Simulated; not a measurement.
# N vacancy in AlN, part 3 of 3

What does a N vacancy cost in AlN, and how do its neighbours move? It is set in a cell of 32 host atoms, in the charges +2, +1, 0.

DFT PBE, scalar-relativistic, plane waves, PAW. Earlier steps stand in the parts before.

## (9) The output, continued: N vacancy (site c), charge +2, atoms relaxed at the host's cell

The log, continued:

```text
SCF iter   2: F=—  HF=-14413.839287 eV  |F-HF|=—  |Δ(HF+E_count)|=   4.95e-3  Δρ=6.33e-4 (↑6.27e-4 ↓6.33e-4)  dr2=1.01e-2  dr2_m=2.26e-6  M=1.000 μB ∫|m|=1.079 μB  β_m=0.58  ethr=1.96e-5  ⟨swp⟩=1.0  Hψ=212  notcnv=0  defer=48
SCF iter   3: F=—  HF=-14413.835863 eV  |F-HF|=—  |Δ(HF+E_count)|=   3.42e-3  Δρ=8.19e-5 (↑8.19e-5 ↓7.81e-5)  dr2=8.77e-5  dr2_m=1.68e-7  M=1.000 μB ∫|m|=1.080 μB  β_m=0.64  ethr=8.37e-6  ⟨swp⟩=2.0  Hψ=242  notcnv=0  defer=48
SCF iter   4: F=—  HF=-14413.835860 eV  |F-HF|=—  |Δ(HF+E_count)|=   2.74e-6  Δρ=3.41e-5 (↑3.21e-5 ↓3.41e-5)  dr2=1.95e-5  dr2_m=3.46e-8  M=1.000 μB ∫|m|=1.080 μB  β_m=0.68  ethr=7.25e-8  ⟨swp⟩=2.0  Hψ=255  notcnv=0  defer=48
iter 5 did not close the SCF: its close was put off for a magnetic moment that had not settled (scf_convergence_deferred on its scf_iter line)
SCF iter   5: F=-14413.835857 eV  HF=-14413.835858 eV  |F-HF|=3.73e-7  |Δ(HF+E_count)|=   2.55e-6  Δρ=7.44e-6 (↑7.44e-6 ↓7.44e-6)  dr2=1.01e-6  dr2_m=4.85e-9  M=1.000 μB ∫|m|=1.080 μB  β_m=0.83  ethr=1.55e-9  ⟨swp⟩=9.0  Hψ=954  notcnv=0
SCF iter   6: F=-14413.835858 eV  HF=-14413.835858 eV  |F-HF|=3.51e-9  |Δ(HF+E_count)|=   6.00e-8  Δρ=1.88e-6 (↑1.77e-6 ↓1.88e-6)  dr2=4.51e-8  dr2_m=5.60e-10  M=1.000 μB ∫|m|=1.080 μB  ethr=8.32e-10  ⟨swp⟩=2.0  Hψ=447  notcnv=0
SCF 4 converged in 6 iterations: F = -14413.835858 eV  dr2 = 4.51e-8
relax step   4: F+E_penalty+E_count = -14413.83585775 eV  Δ(F+E_penalty+E_count) = -2.301e-2 eV  max|allowed force component| = 2.453e-2 eV/Å  Δτ_max = 0.0109 Å  (6 SCF iters, dr2 threshold 1.87e-6 eV, accepted)
[... 3 lines left out ...]
spin=Collinear: Resta preconditioning applied to the charge; magnetization (m = ρ↑ − ρ↓) channel mixes plain (no charge-response kernel on spin).
[... 3 lines left out ...]
SCF 5 converged in 3 iterations: F = -14413.835858 eV  dr2 = 2.05e-9
relax step   5: F+E_penalty+E_count = -14413.83585777 eV  Δ(F+E_penalty+E_count) = -1.307e-8 eV  max|allowed force component| = 2.454e-2 eV/Å  Δτ_max = 0.0000 Å  (3 SCF iters, accepted)
SCF converged after 3 iterations
Magnetization: 1.0000 μB (61.0000 up, 60.0000 down)
Absolute magnetization: 1.0836 μB (∫|ρ↑−ρ↓|, with the PAW one-centre terms)
Spin contamination: 0.0045 ħ² per cell (⟨S²⟩ above its minimum at these occupations)
Per-site moments (μB) at R_I (Å): [(0.010990178484846881, 0.7627414365462054), (0.001109405215421108, 0.776447894031982), (0.010990178484846909, 0.7627414365462053), (0.010990178484846791, 0.7627414365462052), (0.0011094052154210303, 0.7764478940319824), (0.001109405215421087, 0.7764478940319824), (0.0011094052154210848, 0.7764478940319819), (0.001109405215421051, 0.7764478940319823), (0.001109405215421084, 0.7764478940319822), (0.0011094052154210176, 0.776447894031982), (0.0011094052154210225, 0.7764478940319822), (0.01099017848484685, 0.7627414365462056), (0.0011094052154210989, 0.7764478940319823), (0.0011094052154210514, 0.7764478940319823), (0.001109405215421053, 0.7764478940319821), (0.0011094052154210499, 0.7764478940319823), (0.008053307793141427, 0.7627414365462053), (0.008053307793141427, 0.7627414365462053), (0.008053307793141421, 0.7627414365462052), (0.008053307793141432, 0.7627414365462056), (0.003365780679977513, 0.776447894031982), (0.008053307793141378, 0.7627414365462053), (0.008053307793141442, 0.7627414365462057), (0.0033657806799774572, 0.7764478940319819), (0.008053307793141406, 0.7627414365462063), (0.0033657806799774737, 0.776447894031982), (0.008053307793141382, 0.7627414365462056), (0.008053307793141467, 0.762741436546206), (0.008053307793141435, 0.7627414365462064), (0.00805330779314141, 0.7627414365462057), (0.008053307793141408, 0.7627414365462054)]
Free energy (F): -14413.835858 eV
Harris-Foulkes:  -14413.835858 eV  (|F-HF|=7.00e-10)
Internal energy: -14413.835858 eV  (E = F + TS)
E sigma→0 (E₀):  -14413.835858 eV
Fermi energy:    7.211852 eV
--- Per-component energies (eV) ---
  E_band       = 187.498873
  E_kinetic    = 2381.774923
  E_local      = -3695.716294  (includes V_loc(G=0)·N_el)
  E_nonlocal   = 835.786932
  E_hartree    = 1317.311336
  E_xc         = -1544.856111
  E_vxc        = -1619.082175  (∫ρ·V_xc dr)
  E_paw        = -9392.079641  (= ΣΔE_a)
  E_vpaw       = -349.888020  (= ΣTr[D̂ρ^β])
  E_aug_tail   = 0.001447  (compensation charges beyond the density's cutoff)
  E_ewald      = -4316.058450
  E_smearing   = -0.000000  (= −TS)
  E_closure    = 0.000000  (closes the sum)
  E_deformation_potential = 32.977243  (in the stress; not in F)
  Σ components = -14413.835858   (vs F -14413.835858, Δ=0.00e0)
--- Forces (eV/Å), atoms counted from 1 ---
  atom   1  Al     0.02454261    -0.02454261    -0.02454261
  atom   2  Al    -0.00750977    -0.00333661     0.00333661
  atom   3  Al    -0.02454261    -0.02454261     0.02454261
  atom   4  Al     0.02454261     0.02454261     0.02454261
  atom   5  Al     0.00333661     0.00333661     0.00750977
  atom   6  Al    -0.00333661     0.00333661    -0.00750977
  atom   7  Al     0.00333661     0.00750977     0.00333661
  atom   8  Al     0.00333661    -0.00750977    -0.00333661
  atom   9  Al    -0.00333661    -0.00750977     0.00333661
  atom  10  Al     0.00333661    -0.00333661    -0.00750977
  atom  11  Al     0.00750977     0.00333661     0.00333661
  atom  12  Al    -0.02454261     0.02454261    -0.02454261
  atom  13  Al    -0.00333661    -0.00333661     0.00750977
  atom  14  Al    -0.00333661     0.00750977    -0.00333661
  atom  15  Al    -0.00750977     0.00333661    -0.00333661
  atom  16  Al     0.00750977    -0.00333661    -0.00333661
  atom  17  N     -0.02191082    -0.02191082    -0.00128579
  atom  18  N      0.02191082     0.00128579    -0.02191082
  atom  19  N     -0.00128579    -0.02191082    -0.02191082
  atom  20  N      0.02191082    -0.00128579     0.02191082
  atom  21  N      0.00000000     0.00000000     0.00000000
  atom  22  N      0.02191082     0.02191082    -0.00128579
  atom  23  N     -0.02191082     0.00128579     0.02191082
  atom  24  N     -0.00000000    -0.00000000    -0.00000000
  atom  25  N     -0.02191082     0.02191082     0.00128579
  atom  26  N     -0.00000000    -0.00000000     0.00000000
  atom  27  N      0.02191082    -0.02191082     0.00128579
  atom  28  N      0.00128579    -0.02191082     0.02191082
  atom  29  N      0.00128579     0.02191082    -0.02191082
  atom  30  N     -0.02191082    -0.00128579    -0.02191082
  atom  31  N     -0.00128579     0.02191082     0.02191082
  max |Σ_I F_I| component: 8.02e-18 eV/Å
--- Charged-cell corrections in eV (Makov–Payne, q = +2.000 e, ε = 8.659) ---
  F (periodic)     = -14413.835858  (uncorrected; the corrections below are reported, never added to it)
  E_corr1          = +1.374431  (monopole, q²α_M/2εL)
  F Makov-Payne    = -14412.461426  (F + E_corr1; no measured alignment; for a localised charge, not one spread in a band: unchecked)
  no potential alignment in this run, which stands beside a crystal: run the host's input off dft write-host-input, and read the two finished runs by dft place-levels (neither reads a slab, a wire or a sheet, whose cell leaves a vacuum)
--- Band table (eV) ---
[... 2 lines left out ...]
--- Relaxed structure (5 steps of the walk, 5 accepted, 0 SCFs on fresh bases) ---
  F+E_penalty+E_count = -14413.83585777 eV   max|allowed force component| = 2.454e-2 eV/Å
  atoms:
    - { symbol: Al, position: [0.24999999999999997, 0.030686647150711427, 0.7499999999999999] }
    - { symbol: Al, position: [0.004361538576234171, 0.0026132401757159307, 0.0026132401757159303] }
    - { symbol: Al, position: [0.5306866471507113, 0.7499999999999999, 0.7499999999999999] }
    - { symbol: Al, position: [0.25, 0.7499999999999999, 0.030686647150711455] }
    - { symbol: Al, position: [-0.002613240175715986, 0.7499999999999999, 0.25174829840051827] }
    - { symbol: Al, position: [0.7482517015994817, -0.004361538576234197, 0.24825170159948168] }
    - { symbol: Al, position: [0.5026132401757158, 0.002613240175715909, 0.5043615385762341] }
    - { symbol: Al, position: [-0.0026132401757159307, 0.25174829840051827, 0.7499999999999999] }
    - { symbol: Al, position: [0.7517482984005182, 0.49738675982428415, 0.7499999999999999] }
    - { symbol: Al, position: [0.5026132401757157, 0.504361538576234, 0.0026132401757159307] }
    - { symbol: Al, position: [0.25, 0.49738675982428415, 0.2517482984005183] }
    - { symbol: Al, position: [-0.03068664715071148, 0.4693133528492886, 0.4693133528492886] }
    - { symbol: Al, position: [0.7517482984005182, 0.7499999999999999, 0.49738675982428415] }
    - { symbol: Al, position: [0.7482517015994817, 0.24825170159948168, -0.004361538576234142] }
    - { symbol: Al, position: [0.49563846142376583, 0.24825170159948173, 0.24825170159948173] }
    - { symbol: Al, position: [0.25, 0.2517482984005183, 0.49738675982428415] }
    - { symbol: N, position: [-0.0010702962296972318, 0.75, -0.0005533334940032719] }
    - { symbol: N, position: [0.4994466665059968, 0.4989297037703028, 0.75] }
    - { symbol: N, position: [0.24999999999999994, 0.49892970377030277, -0.0005533334940032858] }
    - { symbol: N, position: [0.0005533334940032997, 0.5005533334940033, 0.249483037264306] }
    - { symbol: N, position: [0.7499999999999999, 0.7499999999999999, 0.25] }
    - { symbol: N, position: [0.49944666650599673, 0.75, 0.49892970377030277] }
    - { symbol: N, position: [-0.0010702962296972318, -0.0005533334940032719, 0.75] }
    - { symbol: N, position: [0.7499999999999999, 0.25000000000000006, 0.7499999999999999] }
    - { symbol: N, position: [0.5010702962296972, 0.250516962735694, 0.001070296229697204] }
    - { symbol: N, position: [0.25, 0.25, 0.25] }
    - { symbol: N, position: [0.0005533334940032997, 0.249483037264306, 0.5005533334940033] }
    - { symbol: N, position: [0.749483037264306, 0.5005533334940032, 0.5005533334940033] }
    - { symbol: N, position: [0.750516962735694, 0.0010702962296972318, 0.0010702962296972318] }
    - { symbol: N, position: [0.5010702962296972, 0.001070296229697204, 0.250516962735694] }
    - { symbol: N, position: [0.25, -0.0005533334940032858, 0.49892970377030277] }
--- Löwdin populations: 31 sites ---
  site symbol       q [e]    m [muB]
     0     Al      1.9507     0.1867
     1     Al      1.8726     0.0076
     2     Al      1.9507     0.1867
     3     Al      1.9507     0.1867
     4     Al      1.8726     0.0076
     5     Al      1.8726     0.0076
     6     Al      1.8726     0.0076
     7     Al      1.8726     0.0076
     8     Al      1.8726     0.0076
     9     Al      1.8726     0.0076
    10     Al      1.8726     0.0076
    11     Al      1.9507     0.1867
    12     Al      1.8726     0.0076
    13     Al      1.8726     0.0076
    14     Al      1.8726     0.0076
    15     Al      1.8726     0.0076
    16      N      5.9830     0.0105
    17      N      5.9830     0.0105
    18      N      5.9830     0.0105
    19      N      5.9830     0.0105
    20      N      6.0090     0.0055
    21      N      5.9830     0.0105
    22      N      5.9830     0.0105
    23      N      6.0090     0.0055
    24      N      5.9830     0.0105
    25      N      6.0090     0.0055
    26      N      5.9830     0.0105
    27      N      5.9830     0.0105
    28      N      5.9830     0.0105
    29      N      5.9830     0.0105
    30      N      5.9830     0.0105
  spilling = 0.007458 (of n_electrons = 121.000000)
```

It took 8 s on 4 threads of Arm Neoverse V2, shared host; peak memory 0.56 GiB.

Relaxation path:

```csv
step,energy from step 1 (eV/cell),largest force component (eV/Å)
1,0.0000,1.1172
2,-0.5160,0.2567
3,-0.5650,0.1731
4,-0.5880,0.0245
5,-0.5880,0.0245
```

Step 1 is the start. Step 5 solves the same geometry again.

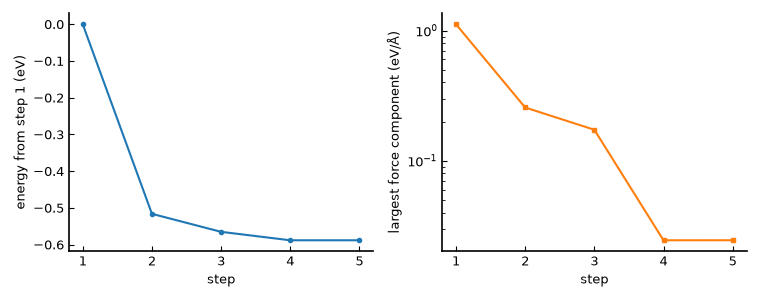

How energy and force went from step to step.

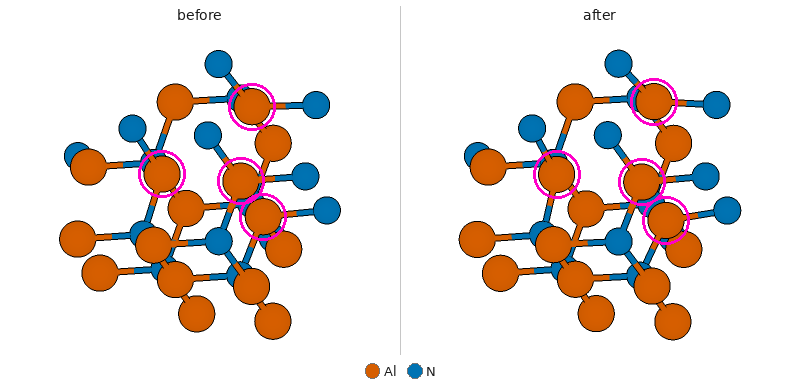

Before and after, at one scale. Each atom of the cell is drawn once, at one copy chosen for all pictures, so bonds across the cell's faces may be missing.

The largest move, 0.16 Å, is shared by several atoms, Al1 among them.

Total moment 1.00 μB. The largest moments inside atomic spheres (μB): no single atom.

## (10) Charge +2, second spin start

From the relaxed positions the run starts again with a total moment of 3 μB; the lower of the two states is kept.

Input file input.yaml:

```yaml
crystal:
  lattice:
    - [-4.4031742015, -4.4031742015, 4.4031742015]
    - [4.4031742015, -4.4031742015, -4.4031742015]
    - [4.4031742015, 4.4031742015, 4.4031742015]
  atoms:
    - { symbol: Al, position: [0.25, 0.0306866472, 0.75], spin: 0.75 }
    - { symbol: Al, position: [0.0043615386, 0.0026132402, 0.0026132402] }
    - { symbol: Al, position: [0.5306866472, 0.75, 0.75], spin: 0.75 }
    - { symbol: Al, position: [0.25, 0.75, 0.0306866472], spin: 0.75 }
    - { symbol: Al, position: [-0.0026132402, 0.75, 0.2517482984] }
    - { symbol: Al, position: [0.7482517016, -0.0043615386, 0.2482517016] }
    - { symbol: Al, position: [0.5026132402, 0.0026132402, 0.5043615386] }
    - { symbol: Al, position: [-0.0026132402, 0.2517482984, 0.75] }
    - { symbol: Al, position: [0.7517482984, 0.4973867598, 0.75] }
    - { symbol: Al, position: [0.5026132402, 0.5043615386, 0.0026132402] }
    - { symbol: Al, position: [0.25, 0.4973867598, 0.2517482984] }
    - { symbol: Al, position: [-0.0306866472, 0.4693133528, 0.4693133528], spin: 0.75 }
    - { symbol: Al, position: [0.7517482984, 0.75, 0.4973867598] }
    - { symbol: Al, position: [0.7482517016, 0.2482517016, -0.0043615386] }
    - { symbol: Al, position: [0.4956384614, 0.2482517016, 0.2482517016] }
    - { symbol: Al, position: [0.25, 0.2517482984, 0.4973867598] }
    - { symbol: "N", position: [-0.0010702962, 0.75, -0.0005533335] }
    - { symbol: "N", position: [0.4994466665, 0.4989297038, 0.75] }
    - { symbol: "N", position: [0.25, 0.4989297038, -0.0005533335] }
    - { symbol: "N", position: [0.0005533335, 0.5005533335, 0.2494830373] }
    - { symbol: "N", position: [0.75, 0.75, 0.25] }
    - { symbol: "N", position: [0.4994466665, 0.75, 0.4989297038] }
    - { symbol: "N", position: [-0.0010702962, -0.0005533335, 0.75] }
    - { symbol: "N", position: [0.75, 0.25, 0.75] }
    - { symbol: "N", position: [0.5010702962, 0.2505169627, 0.0010702962] }
    - { symbol: "N", position: [0.25, 0.25, 0.25] }
    - { symbol: "N", position: [0.0005533335, 0.2494830373, 0.5005533335] }
    - { symbol: "N", position: [0.7494830373, 0.5005533335, 0.5005533335] }
    - { symbol: "N", position: [0.7505169627, 0.0010702962, 0.0010702962] }
    - { symbol: "N", position: [0.5010702962, 0.0010702962, 0.2505169627] }
    - { symbol: "N", position: [0.25, -0.0005533335, 0.4989297038] }
  host:
    lattice:
      - [0.0, 2.2015871008, 2.2015871008]
      - [2.2015871008, 0.0, 2.2015871008]
      - [2.2015871008, 2.2015871008, 0.0]
    atoms:
      - { symbol: Al, position: [0.0, 0.0, 0.0] }
      - { symbol: "N", position: [0.75, 0.75, 0.75] }
total_charge: 2
basis:
  ecutwfc: 420
  xc_grid: 2
kpoints:
  mp_grid: { grid: [1, 1, 1], shift: [0.0, 0.0, 0.0] }
hamiltonian:
  xc: pbe
scf:
  occupations: { method: gaussian, width: 0.01 }
output:
  forces: true
  stress: false
  eigenvalues: true
  populations: true
  charged_corrections:
    defect_position: [0.25, 0.75, 0.75]
    epsilon: [[8.6591, 0.0, 0.0], [0.0, 8.6591, 0.0], [0.0, 0.0, 8.6591]]
magnetization:
  spin_polarized: true
relax:
  adjacent_minimum: "off"
  f_tol: 0.025
  max_steps: 45
```

On the command line:

```sh
dft run input.yaml --threads 4 --pin off --max-ram 10240MiB --backend cpu --events-out ev --progress --plain --runs-dir out
```

Log, cut to the lines that bear on the results:

```text
Warning: RAYON_NUM_THREADS=4 ignored (pool sized by the plan → 4); use --threads N
[...]
[... 4 set-up lines as earlier in the session ...]
[...]
Crystal: 31 atoms, lattice volume = 341.474 Å³
[...]
relax step   2: F+E_penalty+E_count = -14413.83585777 eV  Δ(F+E_penalty+E_count) = -5.459e-9 eV  max|allowed force component| = 2.454e-2 eV/Å  Δτ_max = 0.0000 Å  (3 SCF iters, accepted)
SCF converged after 3 iterations
Magnetization: 1.0000 μB (61.0000 up, 60.0000 down)
Absolute magnetization: 1.0836 μB (∫|ρ↑−ρ↓|, with the PAW one-centre terms)
Spin contamination: 0.0045 ħ² per cell (⟨S²⟩ above its minimum at these occupations)
```

## (11) More of the same log: N vacancy (site c), charge +2, atoms relaxed at the host's cell, started again with a moment of 3 muB

The log, continued, cut to the lines that bear on the results:

```text
[...]
Free energy (F): -14413.835858 eV
[...]
E sigma→0 (E₀):  -14413.835858 eV
Fermi energy:    7.211847 eV
[...]
--- Forces (eV/Å), atoms counted from 1 ---
  atom   1  Al     0.02454270    -0.02454270    -0.02454270
  atom   2  Al    -0.00750547    -0.00334238     0.00334238
  atom   3  Al    -0.02454270    -0.02454270     0.02454270
  atom   4  Al     0.02454270     0.02454270     0.02454270
[...]
    18      N      5.9830     0.0105
    19      N      5.9830     0.0105
    20      N      6.0090     0.0055
    21      N      5.9830     0.0105
    22      N      5.9830     0.0105
    23      N      6.0090     0.0055
    24      N      5.9830     0.0105
    25      N      6.0090     0.0055
    26      N      5.9830     0.0105
    27      N      5.9830     0.0105
    28      N      5.9830     0.0105
    29      N      5.9830     0.0105
    30      N      5.9830     0.0105
  spilling = 0.007458 (of n_electrons = 121.000000)
```

It took 3.3 s on 4 threads of Arm Neoverse V2, shared host; peak memory 0.53 GiB.

Step by step:

```csv
step,energy from step 1 (eV/cell),largest force component (eV/Å)
1,0.0000,0.0246
2,0.0000,0.0245
```

Step 1 is the start. Step 2 solves the same geometry again.

The cell's moment is 1.00 μB; within the atoms' spheres the largest parts sit on no single atom.

Both starts end within 3 meV of each other, with 1.00 and 1.00 μB.

## (12) Energies of the defect

| charge | E(defect cell) - E(host) (eV) | image and alignment correction (eV) | over the neutral state, Fermi level at the valence top (eV) | formation energy (eV) | moment over the host's (μB) | largest move (Å) | neighbours |
| --- | --- | --- | --- | --- | --- | --- | --- |
| +2 | 371.334 | 0.716 | -2.674 | 1.48 | 1.00 | 0.23 | 4 Al at 2.14 Å |
| +1 | 378.396 | 0.079 | -2.971 | 1.19 | 0.00 | 0.07 | 4 Al at 1.98 Å |
| 0 | 388.170 | 0.000 | 0.000 | 4.16 | 1.00 | 0.05 | 4 Al at 1.96 Å |

Atoms are taken from and returned to the elements' standard states: N -384.013 eV an atom at this level. Charged cells are corrected for image charges with the static dielectric tensor and aligned with the host's potential at far atoms (dft place-levels); the valence top of the host lies at 6.722 eV on the runs' scale, and no band-filling term is added.

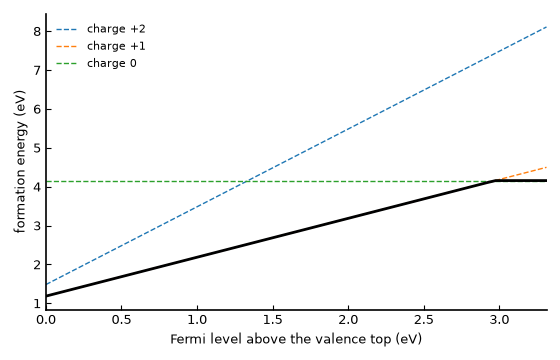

Energy of each charge state across the host's gap; the heavy line is the lowest.

## (13) What came out

The summary covers parts 1 to 3.

| quantity | value |
| --- | --- |
| formation energy, neutral (Γ alone, not converged) | 4.16 eV |
| moment, neutral (Γ alone) | 1.00 μB |
| nearest atoms after relaxation, one image of each, neutral | 4 Al at 1.96 Å |
| level (+2/+1) above the valence top | -0.30 eV (outside the gap) |
| level (+1/0) above the valence top | 2.97 eV |

In words: The zone centre alone is far too coarse a mesh for this cell, so these numbers show that error and are not the defect's properties. The neutral defect changes the cell's moment by 1.00 μB. Among the charges computed the stable one is +1 at the valence top, changing to 0 at 2.97 eV, in a gap of 3.31 eV. The alignment term, up to 0.66 eV here, is marked as doubtful by the program in a cell of this size. Levels are placed in the host's Kohn-Sham gap, which is usually too small at this level and squeezes them. A cell of 32 sites leaves finite-size errors of tenths of an eV, or more where the defect fills or empties host bands. A distortion of lower symmetry was not tried. Where the defect's electrons or holes spill into a band, band filling in so small a cell adds more.
